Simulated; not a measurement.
# H_i (bond centre, by Cl) (+1) in a 40-atom cell of CsGeCl3 (R3m)

Wanted: the geometry of H_i (bond centre, by Cl) at charge +1 in CsGeCl3 (R3m), and the states that it brings. We take a cell of 40 host atoms with 1 H put in.

Calculated with an electronic-structure code; plane-wave PAW DFT, PBEsol; relaxation and single points of a defect supercell at fixed charge in a uniform background.

### 1. The structure

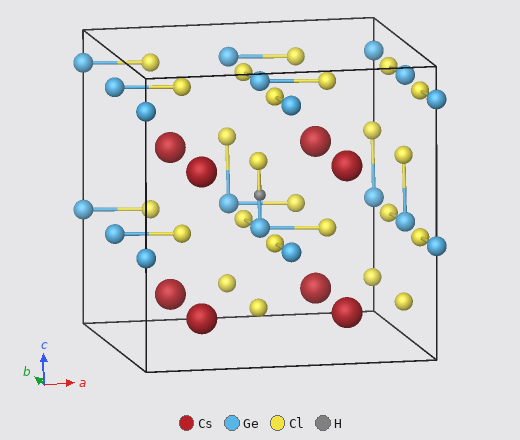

Start, viewed slightly off an axis; caesium red, germanium blue, chlorine yellow, hydrogen grey. Bonds to atoms that aren't drawn are left out. Some periodic images of atoms are drawn too.

The cell holds 41 atoms: 8 Cs, 8 Ge, 24 Cl and 1 H. Its edges and angles: a = 10.572 Å, b = 10.572 Å, c = 10.572 Å, α = 89.7°, β = 89.7°, γ = 89.7°. It derives from CsGeCl3 (space group R3m). Nearest the centre at fractional (0.253, 0.753, 0.366): H41 at 0.00 Å, Ge12 at 1.19 Å, Cl13 at 1.24 Å, Cl15 at 2.74 Å, Cl14 at 2.74 Å, Cl35 at 3.13 Å, Cl4 at 3.13 Å, Cs11 at 3.93 Å. The cell carries charge +1.

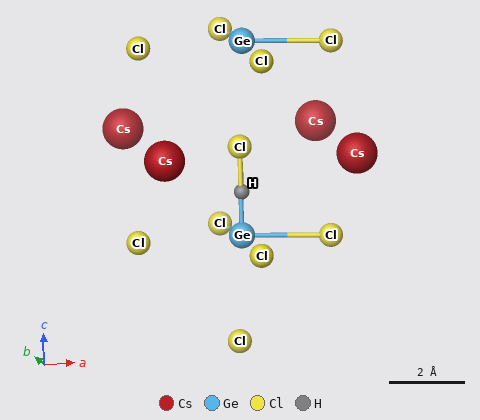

The atoms within 5 Å of the centre. Bonds to atoms that aren't drawn are left out.

As a file:

```xyz
41
Lattice="7.4566 4.3051 6.1350 -7.4566 4.3051 6.1350 0.0000 -8.6102 6.1350" Properties=species:S:1:pos:R:3 pbc="T T T"
Cs    0.0000    0.0000    9.1600
Ge    0.0000    0.0000    4.6722
Cl    0.0000   -2.0391    5.9905
Cl   -1.7659    1.0195    5.9905
Cl    1.7659    1.0195    5.9905
Cs    0.0000   -4.3051   12.2275
Ge    0.0000   -4.3051    7.7397
Cl    0.0000   -6.3442    9.0580
Cl   -1.7659   -3.2856    9.0580
Cl    1.7659   -3.2856    9.0580
Cs   -3.7283    2.1525   12.2275
Ge   -3.7283    2.1525    7.7397
Cl   -3.7283    0.1135    9.0580
Cl   -5.4942    3.1721    9.0580
Cl   -1.9624    3.1721    9.0580
Cs   -3.7283   -2.1525   15.2950
Ge   -3.7283   -2.1525   10.8071
Cl   -3.7283   -4.1916   12.1254
Cl   -5.4942   -1.1330   12.1254
Cl   -1.9624   -1.1330   12.1254
Cs    3.7283    2.1525   12.2275
Ge    3.7283    2.1525    7.7397
Cl    3.7283    0.1135    9.0580
Cl    1.9624    3.1721    9.0580
Cl    5.4942    3.1721    9.0580
Cs    3.7283   -2.1525   15.2950
Ge    3.7283   -2.1525   10.8071
Cl    3.7283   -4.1916   12.1254
Cl    1.9624   -1.1330   12.1254
Cl    5.4942   -1.1330   12.1254
Cs    0.0000    4.3051   15.2950
Ge    0.0000    4.3051   10.8071
Cl    0.0000    2.2660   12.1254
Cl   -1.7659    5.3246   12.1254
Cl    1.7659    5.3246   12.1254
Cs    0.0000    0.0000   18.3625
Ge    0.0000    0.0000   13.8746
Cl    0.0000   -2.0391   15.1929
Cl   -1.7659    1.0195   15.1929
Cl    1.7659    1.0195   15.1929
H    -3.7283    1.1797    8.4182
```

Screening for the image-charge correction: ε∞ = (5.05, 5.05, 4.92), ε0 = (20.45, 20.45, 16.14), computed on the host (DFPT, PBEsol).

The cell's shortest repeat is 10.6 Å.

### 2. Relaxing the atoms, PBEsol

Random displacements of about 0.03 Å break the site symmetry at the start, so that the relaxation can reach a distorted minimum if there is one. Forces are taken at one point at (¼, ¼, ¼). The cell holds 1 electron fewer than the neutral one, with a uniform background that keeps it neutral on the whole.

The input, qp1.relax/input.yaml:

```yaml
crystal:
  lattice:
    - [3.72831767, 2.15254521, 3.06748204]
    - [-3.72831767, 2.15254521, 3.06748204]
    - [0.0, -4.30509042, 3.06748204]
  atoms:
    - { symbol: Cs, position: [0.99539204, 0.99539204, 0.99539204] }
    - { symbol: Ge, position: [0.50771041, 0.50771041, 0.50771041] }
    - { symbol: Cl, position: [0.4930849, 0.4930849, 0.96672776] }
    - { symbol: Cl, position: [0.4930849, 0.96672776, 0.4930849] }
    - { symbol: Cl, position: [0.96672776, 0.4930849, 0.4930849] }
  supercell: [2, 2, 2]
  defects:
    - { interstitial: { symbol: H, position: [0.253061, 0.753061, 0.366043] } }
total_charge: 1
basis:
  ecutwfc: 420
  xc_grid: 2
hamiltonian:
  xc: pbesol
kpoints:
  mp_grid: { grid: [1, 1, 1], shift: [0.25, 0.25, 0.25] }
scf:
  occupations: { method: fixed }
  max_iter: 60
output:
  forces: true
  charged_corrections:
    epsilon: [5.05, 5.05, 4.92]
    static_epsilon: [20.45, 20.45, 16.14]
relax:
  f_tol: 0.02
  max_steps: 80
  random_displacement: { amplitude: 0.03, seed: 7045 }
checkpoint:
  write: "../qp1.relax.run"
  compress: false
  write_wavefunctions: true
  write_every: 100000
```

Launch:

```console
dft run input.yaml --threads 4 --pin off --max-ram 6594MiB --backend cpu --events-out ev --progress --plain --runs-dir out
```

Numbers of over 12 decimals in the logs are rounded to 6 here.

The program printed:

```text
[... repeated set-up lines and file paths are left out, and long positions are rounded to six places ...]
Engine: dft, aarch64-unknown-linux-gnu
Pseudopotentials: kind: paw
Pseudopotential: Cs, paw, valence charge 9, recommended cutoff 420 eV (normal), Cs.paw
Pseudopotential: Ge, paw, valence charge 14, recommended cutoff 420 eV (normal), Ge.paw
Pseudopotential: Cl, paw, valence charge 7, recommended cutoff 420 eV (normal), Cl.paw
Pseudopotential: H, paw, valence charge 1, recommended cutoff 420 eV (normal), H.paw
Functional definition: PBEsol
  exchange = pbesol_x
  correlation = pbesol_c
Crystal: 41 atoms, lattice volume = 1181.649 Å³
Basis set: ecut = 420 eV, 23073 PW (Γ), exchange–correlation on 144×144×144 points (8 copies of the dense FFT grid, shifted against one another)
Bands: 217, of which v1, the nominal top of the filled ones, is band 176 counted from 1 (175 counted from 0)
Symmetry: 1 space group operations
k-points: 1
Non-local potential: Cs, projectors of the file, l = 0: 3, l = 1: 2, l = 2: 2, l = 3: 2
Non-local potential: Ge, projectors of the file, l = 0: 2, l = 1: 2, l = 2: 3, l = 3: 1
Non-local potential: Cl, projectors of the file, l = 0: 2, l = 1: 2, l = 2: 2
Non-local potential: H, projectors of the file, l = 0: 2, l = 1: 1
PAW form: soft (Blöchl's): semilocal exchange-correlation on the pseudo side does not see the compensation charge
PAW frozen core: Cs, regenerated for the run's functional, and the local potential with it (the file was generated under x = pbe(κ = 0.804, μ = 0.219515), c = pbe(β = 0.066725))
PAW frozen core: Ge, regenerated for the run's functional, and the local potential with it (the file was generated under x = pbe(κ = 0.804, μ = 0.219515), c = pbe(β = 0.066725))
PAW frozen core: Cl, regenerated for the run's functional, and the local potential with it (the file was generated under x = pbe(κ = 0.804, μ = 0.219515), c = pbe(β = 0.066725))
PAW one-centre angular grid: Cs, 194 points (default); XC on 64 Gauss nodes
PAW one-centre angular grid: Ge, 590 points (default); XC on 64 Gauss nodes
PAW one-centre angular grid: Cl, 110 points (default); XC on 64 Gauss nodes
PAW one-centre angular grid: H, 110 points (default); XC on 64 Gauss nodes
Initial density: superposition of atomic densities (neutral atoms scaled as one to the charged cell's electrons: chi_scale 0, normalization atom), corrected by the library's trained network
Initial wavefunctions: pseudopotential atomic-orbital guess
Functional: x = pbesol(κ = 0.804, μ = 0.123457), c = pbesol(β = 0.046)
SCF iter   1: F=—  HF=-104243.064051 eV  |F-HF|=—  |Δ(HF+E_count)|=         —  Δρ=6.83e-3  dr2=1.49e0  ethr=1.77e-3  ⟨swp⟩=5.0  Hψ=693  notcnv=0  defer=36
preconditioner: auto → Resta (q_TF=auto, 2.230 Å⁻¹)  ε∞=3.4  [insulator: Δε(μ)=2.124 eV  Ē_g=11.047 eV  n_scr=250 (ndim 8)  ℏωp=17.3 eV  f_vac=0.037  ε∞_Penn≈3.4]
SCF iter   2: F=—  HF=-104242.669977 eV  |F-HF|=—  |Δ(HF+E_count)|=   3.94e-1  Δρ=2.94e-3  dr2=2.52e-1  ethr=4.22e-4  ⟨swp⟩=3.0  Hψ=368  notcnv=0  defer=39
SCF iter   3: F=—  HF=-104242.580500 eV  |F-HF|=—  |Δ(HF+E_count)|=   8.95e-2  Δρ=1.09e-3  dr2=2.15e-2  ethr=7.17e-5  ⟨swp⟩=3.0  Hψ=365  notcnv=0  defer=39
SCF iter   4: F=—  HF=-104242.573211 eV  |F-HF|=—  |Δ(HF+E_count)|=   7.29e-3  Δρ=3.97e-4  dr2=3.25e-3  ethr=6.12e-6  ⟨swp⟩=3.0  Hψ=415  notcnv=0  defer=39
SCF iter   5: F=—  HF=-104242.573034 eV  |F-HF|=—  |Δ(HF+E_count)|=   1.77e-4  Δρ=1.39e-4  dr2=3.76e-4  ethr=9.24e-7  ⟨swp⟩=2.0  Hψ=362  notcnv=0  defer=39
SCF iter   6: F=—  HF=-104242.573086 eV  |F-HF|=—  |Δ(HF+E_count)|=   5.21e-5  Δρ=3.96e-5  dr2=2.48e-5  ethr=1.07e-7  ⟨swp⟩=2.0  Hψ=361  notcnv=0  defer=39
SCF iter   7: F=-104242.573098 eV  HF=-104242.573098 eV  |F-HF|=7.47e-7  |Δ(HF+E_count)|=   1.22e-5  Δρ=1.41e-5  dr2=3.35e-6  ethr=2.84e-9  ⟨swp⟩=4.0  Hψ=749  notcnv=0
SCF 1 converged in 7 iterations: F = -104242.573098 eV  dr2 = 3.35e-6
  greatest PAW one-centre occupation: 0.999 electrons in one spin orbital (limit 2), on the Ge atom at site 11 (counted from 0), in its partial waves of l = 2
relax step   1: F+E_penalty+E_count = -104242.57309772 eV  Δ(F+E_penalty+E_count) = +0.000e0 eV  max|allowed force component| = 1.488e1 eV/Å  Δτ_max = 0.0000 Å  (7 SCF iters, dr2 threshold 1.00e-5 eV, accepted)
[... the SCF cycles and remarks between the steps are left out from here to the last step ...]
relax step   2: F+E_penalty+E_count = -104245.79082228 eV  Δ(F+E_penalty+E_count) = -3.218e0 eV  max|allowed force component| = 6.328e0 eV/Å  Δτ_max = 0.1993 Å  (5 SCF iters, dr2 threshold 1.00e-4 eV, accepted)
relax step   3: F+E_penalty+E_count = -104247.13151766 eV  Δ(F+E_penalty+E_count) = -1.341e0 eV  max|allowed force component| = 1.525e0 eV/Å  Δτ_max = 0.1948 Å  (5 SCF iters, dr2 threshold 1.00e-4 eV, accepted)
relax step   4: F+E_penalty+E_count = -104247.35306726 eV  Δ(F+E_penalty+E_count) = -2.215e-1 eV  max|allowed force component| = 5.132e-1 eV/Å  Δτ_max = 0.2000 Å  (5 SCF iters, dr2 threshold 1.00e-4 eV, accepted)
relax step   5: F+E_penalty+E_count = -104247.40414067 eV  Δ(F+E_penalty+E_count) = -5.107e-2 eV  max|allowed force component| = 2.755e-1 eV/Å  Δτ_max = 0.1074 Å  (5 SCF iters, dr2 threshold 1.65e-5 eV, accepted)
relax step   6: F+E_penalty+E_count = -104247.41137247 eV  Δ(F+E_penalty+E_count) = -7.232e-3 eV  max|allowed force component| = 3.098e-1 eV/Å  Δτ_max = 0.0978 Å  (5 SCF iters, dr2 threshold 8.59e-6 eV, accepted)
relax step   7: F+E_penalty+E_count = -104247.42567042 eV  Δ(F+E_penalty+E_count) = -1.430e-2 eV  max|allowed force component| = 8.914e-2 eV/Å  Δτ_max = 0.0624 Å  (4 SCF iters, dr2 threshold 2.77e-5 eV, accepted)
relax step   8: F+E_penalty+E_count = -104247.42903115 eV  Δ(F+E_penalty+E_count) = -3.361e-3 eV  max|allowed force component| = 9.342e-2 eV/Å  Δτ_max = 0.0224 Å  (6 SCF iters, dr2 threshold 6.58e-7 eV, accepted)
relax step   9: F+E_penalty+E_count = -104247.43147132 eV  Δ(F+E_penalty+E_count) = -2.440e-3 eV  max|allowed force component| = 7.264e-2 eV/Å  Δτ_max = 0.0250 Å  (6 SCF iters, dr2 threshold 7.23e-7 eV, accepted)
relax step  10: F+E_penalty+E_count = -104247.43576857 eV  Δ(F+E_penalty+E_count) = -4.297e-3 eV  max|allowed force component| = 5.489e-2 eV/Å  Δτ_max = 0.0530 Å  (6 SCF iters, dr2 threshold 3.19e-6 eV, accepted)
relax step  11: F+E_penalty+E_count = -104247.44465634 eV  Δ(F+E_penalty+E_count) = -8.888e-3 eV  max|allowed force component| = 4.458e-1 eV/Å  Δτ_max = 0.1951 Å  (7 SCF iters, dr2 threshold 1.72e-6 eV, accepted)
relax step  12: F+E_penalty+E_count = -104247.45099463 eV  Δ(F+E_penalty+E_count) = -6.338e-3 eV  max|allowed force component| = 1.322e-1 eV/Å  Δτ_max = 0.0490 Å  (4 SCF iters, dr2 threshold 1.00e-4 eV, accepted)
relax step  13: F+E_penalty+E_count = -104247.46550662 eV  Δ(F+E_penalty+E_count) = -1.451e-2 eV  max|allowed force component| = 1.157e-1 eV/Å  Δτ_max = 0.1449 Å  (7 SCF iters, dr2 threshold 1.54e-6 eV, accepted)
relax step  14: F+E_penalty+E_count = -104247.47275506 eV  Δ(F+E_penalty+E_count) = -7.248e-3 eV  max|allowed force component| = 1.124e-1 eV/Å  Δτ_max = 0.0279 Å  (5 SCF iters, dr2 threshold 1.18e-6 eV, accepted)
relax step  15: F+E_penalty+E_count = -104247.49061063 eV  Δ(F+E_penalty+E_count) = -1.786e-2 eV  max|allowed force component| = 1.775e-1 eV/Å  Δτ_max = 0.1782 Å  (6 SCF iters, dr2 threshold 9.67e-6 eV, accepted)
relax step  16: F+E_penalty+E_count = -104247.49819281 eV  Δ(F+E_penalty+E_count) = -7.582e-3 eV  max|allowed force component| = 4.282e-1 eV/Å  Δτ_max = 0.1930 Å  (5 SCF iters, dr2 threshold 2.98e-5 eV, accepted)
relax step  17: F+E_penalty+E_count = -104247.49971005 eV  Δ(F+E_penalty+E_count) = -1.517e-3 eV  max|allowed force component| = 3.006e-1 eV/Å  Δτ_max = 0.2000 Å  (5 SCF iters, dr2 threshold 1.00e-4 eV, accepted)
relax step  18: F+E_penalty+E_count = -104247.40142442 eV  Δ(F+E_penalty+E_count) = +9.829e-2 eV  max|allowed force component| = 7.175e-1 eV/Å  Δτ_max = 0.1764 Å  (6 SCF iters, dr2 threshold 4.45e-5 eV, rejected (line search))
relax step  19: F+E_penalty+E_count = -104247.51755817 eV  Δ(F+E_penalty+E_count) = -1.785e-2 eV  max|allowed force component| = 9.075e-2 eV/Å  Δτ_max = 0.0697 Å  (8 SCF iters, accepted)
relax step  20: F+E_penalty+E_count = -104247.51974474 eV  Δ(F+E_penalty+E_count) = -2.187e-3 eV  max|allowed force component| = 1.343e-2 eV/Å  Δτ_max = 0.0366 Å  (6 SCF iters, dr2 threshold 7.50e-7 eV, accepted)
relax step  21: F+E_penalty+E_count = -104247.51974481 eV  Δ(F+E_penalty+E_count) = -7.165e-8 eV  max|allowed force component| = 1.341e-2 eV/Å  Δτ_max = 0.0000 Å  (3 SCF iters, accepted)
SCF iter   1: F=—  HF=-104247.520524 eV  |F-HF|=—  |Δ(HF+E_count)|=         —  Δρ=5.39e-4  dr2=2.86e-3  ethr=9.90e-6  ⟨swp⟩=5.0  Hψ=485  notcnv=0  defer=39
SCF iter   2: F=—  HF=-104247.519883 eV  |F-HF|=—  |Δ(HF+E_count)|=   6.41e-4  Δρ=2.63e-4  dr2=5.75e-4  ethr=8.12e-7  ⟨swp⟩=2.0  Hψ=295  notcnv=0  defer=39
SCF iter   3: F=—  HF=-104247.519760 eV  |F-HF|=—  |Δ(HF+E_count)|=   1.22e-4  Δρ=3.85e-5  dr2=1.68e-5  ethr=1.63e-7  ⟨swp⟩=2.0  Hψ=313  notcnv=0  defer=36
SCF iter   4: F=—  HF=-104247.520201 eV  |F-HF|=—  |Δ(HF+E_count)|=   4.41e-4  Δρ=1.03e-5  dr2=1.63e-6  ethr=4.77e-9  ⟨swp⟩=2.0  Hψ=361  notcnv=0  defer=32
SCF iter   5: F=—  HF=-104247.520201 eV  |F-HF|=—  |Δ(HF+E_count)|=   2.25e-8  Δρ=4.27e-6  dr2=3.00e-7  ethr=4.63e-10  ⟨swp⟩=2.0  Hψ=361  notcnv=0  defer=32
SCF iter   6: F=-104247.520201 eV  HF=-104247.520201 eV  |F-HF|=1.36e-8  |Δ(HF+E_count)|=   1.18e-7  Δρ=1.45e-6  dr2=4.57e-8  ethr=2.84e-11  ⟨swp⟩=4.0  Hψ=705  notcnv=0
SCF 22 converged in 6 iterations: F = -104247.520201 eV  dr2 = 4.57e-8
relax step  22: F+E_penalty+E_count = -104247.52020130 eV  Δ(F+E_penalty+E_count) = -4.565e-4 eV  max|allowed force component| = 1.345e-2 eV/Å  Δτ_max = 0.0331 Å  (6 SCF iters, accepted)
NSCF: frozen V_eff on 1 k-points
the band table was solved once a step of the walk had ended and its energy, with any forces and stress, was formed, with the checks that follow a solve (1038 applications of the Hamiltonian). They found nothing against the state; [...]
SCF converged after 6 iterations
Free energy (F): -104247.520201 eV
Harris-Foulkes:  -104247.520201 eV  (|F-HF|=1.36e-8)
Internal energy: -104247.520201 eV  (E = F + TS)
E sigma→0 (E₀):  -104247.520201 eV
Fermi energy:    3.968215 eV
--- Per-component energies (eV) ---
  E_band       = -2424.951893
  E_kinetic    = 5875.641933
  E_local      = -32274.333461  (includes V_loc(G=0)·N_el)
  E_nonlocal   = 4270.198643
  E_hartree    = 13336.778979
  E_xc         = -4524.241088
  E_vxc        = -4437.330389  (∫ρ·V_xc dr)
  E_paw        = -71059.049666  (= ΣΔE_a)
  E_vpaw       = -2532.688638  (= ΣTr[D̂ρ^β])
  E_aug_tail   = 0.003489  (compensation charges beyond the density's cutoff)
  E_ewald      = -19882.898171
  E_core_change = 10.379141  (= ΣΔE_core)
  E_smearing   = -0.000000  (= −TS)
  E_closure    = -0.000000  (closes the sum)
  E_deformation_potential = 10.875366  (in the stress; not in F)
  Σ components = -104247.520201   (vs F -104247.520201, Δ=0.00e0)
--- Forces (eV/Å), atoms counted from 1 ---
  atom   1  Cs    -0.00137020     0.00143750    -0.00120893
  atom   2  Ge     0.00656071     0.00185370     0.00097693
  [... 1 atom left out ...]
  atom   4  Cl    -0.00374602    -0.00090094    -0.00052225
  [... 6 atoms left out ...]
  atom  11  Cs    -0.00007162    -0.00273217     0.00188615
  atom  12  Ge    -0.00116347    -0.01344944     0.00327233
  atom  13  Cl    -0.00006296    -0.00550318    -0.00504176
  atom  14  Cl    -0.00087984    -0.00438579     0.00394995
  atom  15  Cl     0.00180657    -0.00379187     0.00453225
  [... 15 atoms left out ...]
  atom  31  Cs     0.00127631     0.00163394    -0.00110046
  [... 3 atoms left out ...]
  atom  35  Cl     0.00384550    -0.00122434    -0.00080738
  [... 5 atoms left out ...]
  atom  41  H      0.00051173     0.00752475     0.00372844
  max |Σ_I F_I| component: 8.73e-5 eV/Å
--- Charged-cell corrections in eV (Makov–Payne, q = +1.000 e, ε = [20.450, 20.450, 16.140]) ---
  F (periodic)     = -104247.520201  (uncorrected; the corrections below are reported, never added to it)
  E_corr1          = +0.102366  (monopole, q²α_M/2ε̄L, of the cell on which ε is isotropic)
  F Makov-Payne    = -104247.417835  (F + E_corr1; no measured alignment; for a localised charge, not one spread in a band: unchecked)
  no potential alignment in this run, which stands beside a crystal: run the host's input off dft write-host-input, and read the two finished runs by dft place-levels (neither reads a slab, a wire or a sheet, whose cell leaves a vacuum)
--- Band table (eV) ---
  k-point 0: bands = ["-21.6687", "-21.6638", "-21.5616", "-21.5485", [... 209 left out ...] "10.1334", "10.2432", "10.2522", "10.2803"]
--- Relaxed structure (22 steps of the walk, 21 accepted, 0 SCFs on fresh bases) ---
  F+E_penalty+E_count = -104247.52020130 eV   max|allowed force component| = 1.345e-2 eV/Å
  atoms:
    - { symbol: Cs, position: [0.502127, 0.492543, 0.506267] }
    - { symbol: Ge, position: [0.257034, 0.255480, 0.256684] }
    [... 1 atom left out ...]
    - { symbol: Cl, position: [0.250420, 0.475832, 0.255945] }
    [... 6 atoms left out ...]
    - { symbol: Cs, position: [0.508443, 1.008198, 0.512263] }
    - { symbol: Ge, position: [0.272181, 0.771848, 0.215068] }
    - { symbol: Cl, position: [0.260144, 0.760042, 0.516595] }
    - { symbol: Cl, position: [0.245508, 0.975551, 0.229911] }
    - { symbol: Cl, position: [0.475824, 0.745013, 0.230156] }
    [... 15 atoms left out ...]
    - { symbol: Cs, position: [0.992764, 1.001848, 0.506271] }
    [... 3 atoms left out ...]
    - { symbol: Cl, position: [0.976068, 0.750324, 0.255864] }
    [... 5 atoms left out ...]
    - { symbol: H, position: [0.192763, 0.692776, 0.305435] }
```

Wall time 3.4 min (4 threads of Arm Neoverse V1, shared host); peak memory 1.7 GiB; 13 min of CPU time.

Step by step:

```csv
step,energy less that of the first step (eV),largest force component (eV/Å)
1,0.0000,14.8846
2,-3.2177,6.3278
3,-4.5584,1.5254
4,-4.7800,0.5132
5,-4.8310,0.2755
6,-4.8383,0.3098
7,-4.8526,0.0891
8,-4.8559,0.0934
9,-4.8584,0.0726
10,-4.8627,0.0549
11,-4.8716,0.4458
12,-4.8779,0.1322
13,-4.8924,0.1157
14,-4.8997,0.1124
15,-4.9175,0.1775
16,-4.9251,0.4282
17,-4.9266,0.3006
18,-4.8283,0.7175
19,-4.9445,0.0907
20,-4.9466,0.0134
21,-4.9466,0.0134
22,-4.9471,0.0135
```

Relaxation step 18 was tried and not accepted.

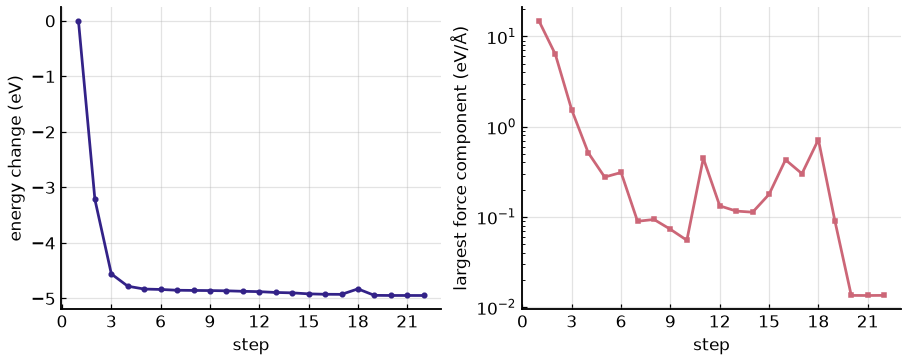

Energy and largest force along the relaxation.

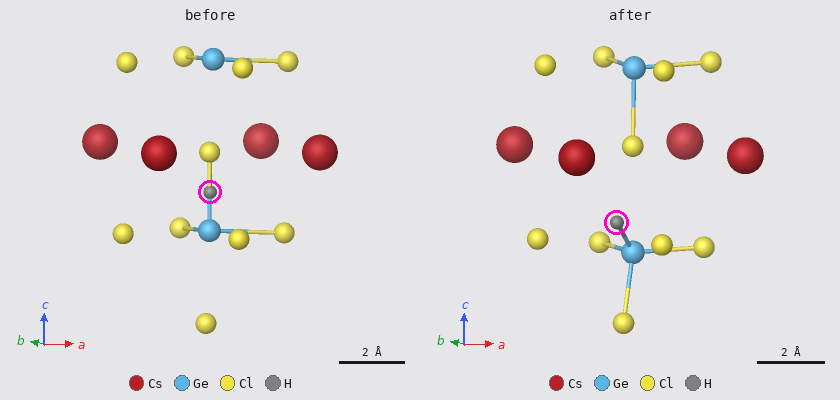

Before and after: the atoms that start within 5 Å of the centre. H41, which moves most, is ringed if it is among them. Bonds to atoms that aren't drawn are left out.

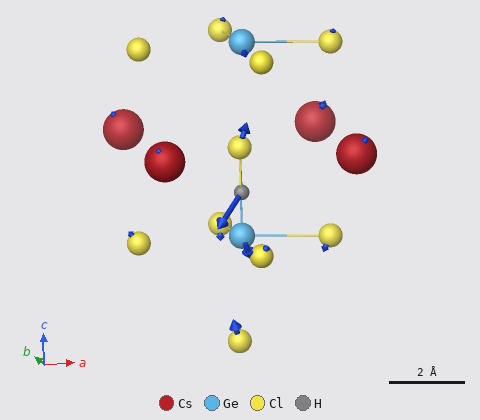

Displacements in the relaxation from the typed sites near the centre, exaggerated, the mean shift taken out; the longest in the cell stands for 1.11 Å. Bonds to atoms that aren't drawn are left out.

The atoms that moved most (Å, from the sites as typed, ahead of the random displacement, the mean shift of all atoms taken out):

```csv
atom,dx,dy,dz,length
H41,-0.002,0.000,-1.112,1.112
Ge12,0.001,0.487,-0.015,0.488
Cl13,-0.001,-0.173,0.370,0.408
Cl18,0.002,-0.400,0.054,0.404
Cs16,0.000,0.246,0.121,0.274
Cs11,0.000,-0.037,0.219,0.223
Cl14,0.049,0.102,-0.157,0.193
Cl15,-0.047,0.099,-0.156,0.191
```

The largest force component ends at 0.0135 eV/Å, within the tolerance of 0.02 eV/Å. The energy fell by 4.95 eV, counted from the randomly displaced start.

Neighbours of H41 at the end:

```csv
atom,distance (Å)
Ge12,1.519
Cl35,2.427
Cl4,2.429
Cl13,2.457
Cl18,3.107
Cl14,3.142
Cl15,3.144
Cs21,3.625
```

Among the atoms that came to bonding distance: Cl18–Ge12 2.17 Å (from 2.86).

(Part 1 of 2 ends here.)

[Logs are printed without paths, hosts, clocks, repeated set-up lines and the standing remarks that a program may print on its own settings, such as how far it seeks lower states.]

[Hosts, paths, dates, database ids (printed as entryN), source tags and the programs' standing remarks are cut or masked in the printed files.]

[A defect's name tells the site on which it was built; relaxed atoms can leave that site.]

[For some hosts the program warned that the k-mesh of the response run may be too coarse for force constants and the static dielectric constant; such warnings are not shown here.]
